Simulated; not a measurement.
# BaTiO3 (Pm-3m): least direct gap against volume

The cell of BaTiO3 (Pm-3m) is scaled evenly and the response computed anew at each volume, on one mesh. The atoms keep their fractional positions.

It takes space group Pm-3m (No. 221, cubic). Conventional cell: a = 4.006 Å, b = 4.006 Å, c = 4.006 Å, α = 90.00°, β = 90.00°, γ = 90.00°. Ba on site b is surrounded by 12 O at 2.83 Å. Ti on site a is surrounded by 6 O at 2.00 Å. O on site d is surrounded by 2 Ti at 2.00 Å.

Method: PBE, independent particles, k-mesh 6×6×6 with interpolation inside its cells, Gaussian parameter 0.1 eV.

Launch of the response step: `dft run input.yaml --threads 4 --pin off --max-ram 8192MiB --backend cpu --events-out ev --progress --plain --runs-dir out`. The series took 65 s in all, on 4 threads of Intel(R) Xeon(R) Platinum 8488C (Sapphire Rapids), with other jobs on the host.

| V/V₀ | V (Å³, primitive cell) | least direct gap (eV) |
| --- | --- | --- |
| 0.94 | 60.43 | 1.9729 |
| 0.96 | 61.72 | 1.9545 |
| 0.98 | 63.00 | 1.9351 |
| 1.00 | 64.29 | 1.9133 |
| 1.02 | 65.57 | ? |
| 1.04 | 66.86 | 1.8658 |
| 1.06 | 68.15 | 1.8407 |

For small changes the quantity should be close to linear in ln V.

Working, on the rows shown:

| x = ln(V/V₀) | y = least direct gap |
| --- | --- |
| -0.0618754 | 1.9729 |
| -0.040822 | 1.9545 |
| -0.0202027 | 1.9351 |
| 0 | 1.9133 |
| 0.0392207 | 1.8658 |
| 0.0582689 | 1.8407 |

Means: x̄ = -0.0042351, ȳ = 1.9137. Σ(x − x̄)(y − ȳ) = -0.01189, Σ(x − x̄)² = 0.01073. Slope = -0.01189 / 0.01073 = -1.108; intercept = ȳ − slope · x̄ = 1.909. The line misses the rows shown by up to 0.0047 eV, in a bent pattern, so a parabola y = c₀ + c₁x + c₂x² is fitted. The sums Σx = -0.025410484, Σx² = 0.01083668, Σx³ = -5.4996727e-05, Σx⁴ = 3.1495593e-05, Σy = 11.4823, Σxy = -0.060521246 and Σx²y = 0.020719994 in the three normal equations give c₀ = 1.9133, c₁ = -1.11, c₂ = -2.386; the parabola misses the rows by at most 0.00032 eV.

Predict the last column of the withheld row from the fit.

At x = 0.019803 the parabola gives y = 1.8904 eV. The run gave 1.8905 eV, so the interpolation is off by 0.0001 eV, 0.1 % of the range in the table.

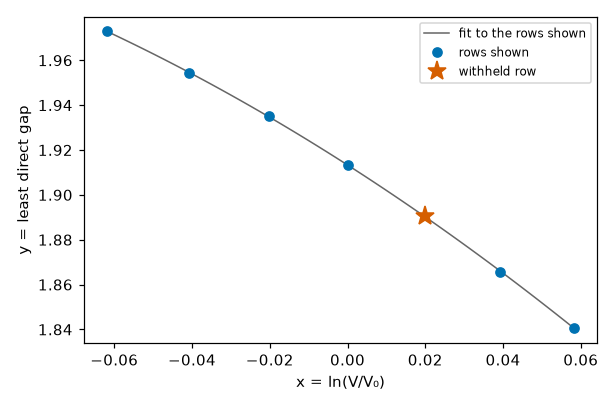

Between the rows on either side of x = 0 the slope is (1.8905 − 1.9351) / (0.019803 − (-0.020203)) = -1.115. That is a volume deformation potential of -1.1 eV: the least direct gap on this mesh widens by 11 meV for each per cent of compression. PBE gaps are as a rule too small. Spin-orbit coupling is left out.
